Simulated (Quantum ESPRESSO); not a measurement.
Consider Cu3AsS4 (P-43m).

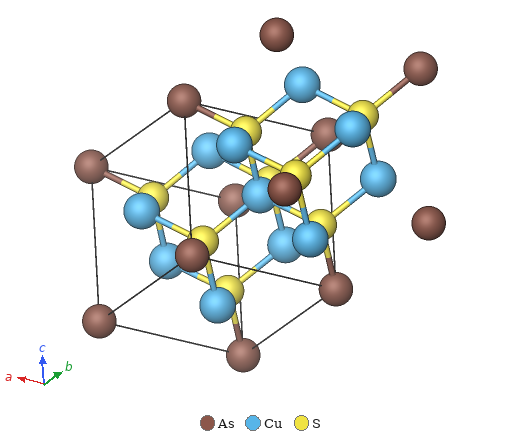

The structure (arsenic brown, copper blue, sulfur yellow). Bonds to atoms that aren't drawn are left out. 1×2×1 cells are drawn. Some periodic images of atoms are drawn too.

```
CELL_PARAMETERS angstrom
5.25921 0.00000 0.00000
0.00000 5.25921 0.00000
0.00000 0.00000 5.25921
ATOMIC_POSITIONS crystal
As 0.00000 0.00000 0.00000
Cu 0.50000 0.00000 0.50000
Cu 0.50000 0.50000 0.00000
Cu 0.00000 0.50000 0.50000
S 0.25268 0.25268 0.25268
S 0.74732 0.25268 0.74732
S 0.74732 0.74732 0.25268
S 0.25268 0.74732 0.74732
```

Absorber: atom 2, with 4 S at 2.27 Å (tetrahedral, site symmetry -42m). Method: Quantum ESPRESSO XSpectra, PBEsol, excited-electron core hole (neutral cell), 16-atom cell with 7.4 Å between holes, 5×5×5 k points, dipole transitions, Lorentzian half width 0.78 eV up to 4 eV, rising linearly to 1.75 eV at 25 eV (not a setting of the program: the run's 0.4 eV curve was folded afterwards with a further Lorentzian).

What does the Cu K edge look like?

Main maxima up to 30 eV above the zero (height): 6.8 eV (1.24) and 19.0 eV (1.29). A K edge sees empty p states on the absorber. The total-energy difference is 9005.41 eV. One term is added: -29.93 eV, since the hole is spin-paired here and a spin-polarised one costs that much less in the free atom (computed apart). The photon energy is then 8975.48 eV. The tabulated edge of the element is 8979 eV. The functional leaves an error in such absolute values: in the free atom PBEsol prices this hole 8.5 eV below PBE (computed apart), and PBE is itself good to a few eV.

The Cu K spectrum (energy from the energy zero of the input (xe0, at the border of filled and empty states); intensity scaled to a mean of 1 over the first 20 eV; folded afterwards to Lorentzian half width 0.78 eV up to 4 eV, rising linearly to 1.75 eV at 25 eV; the points at xe0, where the cut of filled states can leave a spike, are interpolated):

```tsv
E (eV)	intensity
-2.0	0.08
-0.5	0.12
1.0	0.24
2.5	0.41
4.0	0.82
5.5	1.13
7.0	1.23
8.5	1.08
10.0	1.05
11.5	1.10
13.0	1.15
14.5	1.21
16.0	1.21
17.5	1.24
19.0	1.29
20.5	1.27
22.0	1.21
23.5	1.17
25.0	1.17
26.5	1.17
28.0	1.25
29.5	1.35
31.0	1.43
```

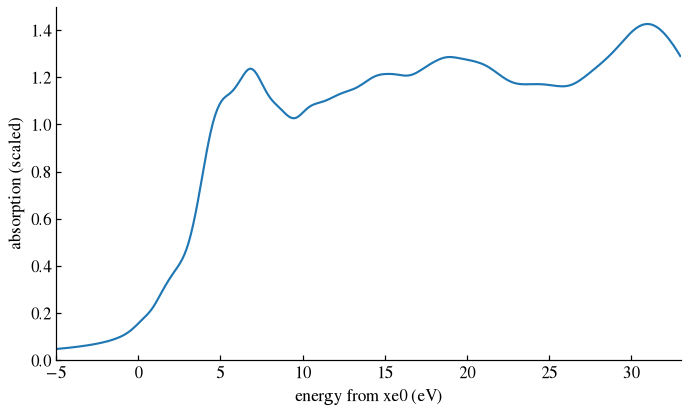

The Cu K edge.

The unit cell's mesh shows no gap over 0.35 eV. That is right for a metallic compound; for a small-gap or correlated insulator it would be the fault of the functional or of the assumed magnetic order, and the hole would be screened too well. Lifetime broadening is put in by hand, and intensities beyond about 20 eV depend on it and on the partial waves. The structure is a computed Materials Project entry and may be a hypothetical form.

Measured cost of this study's runs, whether or not they are used above (PBEsol, Cu3AsS4, k-mesh 5×5×5, cutoff 60 Ry), all on 4 MPI ranks of Arm Neoverse V1, shared host:

| program | run | atoms | core hole | wall time |
| --- | --- | --- | --- | --- |
| Quantum ESPRESSO's pw.x | SCF | 8 | – | 45 s |
| Quantum ESPRESSO's pw.x | SCF | 16 | XCH | 4.2 min |
| Quantum ESPRESSO's xspectra.x | absorption spectrum | 16 | XCH | 13 min |

Each time is that of one step. Some steps read the files of earlier runs, which need not all be listed here.

[Banner, clock and machine lines of the logs are left out without a mark of their own.]

[Logs are printed without paths, hosts, clocks, repeated set-up lines and the standing remarks that a program may print on its own settings, such as how far it seeks lower states.]

[Hosts, paths, dates, database ids (printed as entryN), source tags and the programs' standing remarks are cut or masked in the printed files.]

[Lists of maxima count a maximum above −3 eV only where it reaches 4 % of the highest in the window and stands out from its surroundings by 2 % of it (1.5 % where it reaches 55 %); shoulders and weaker maxima are passed over, and of the rest the first, up to two pre-edge ones and the few strongest are named.]

[This study's Quantum ESPRESSO runs used version 7.5.]
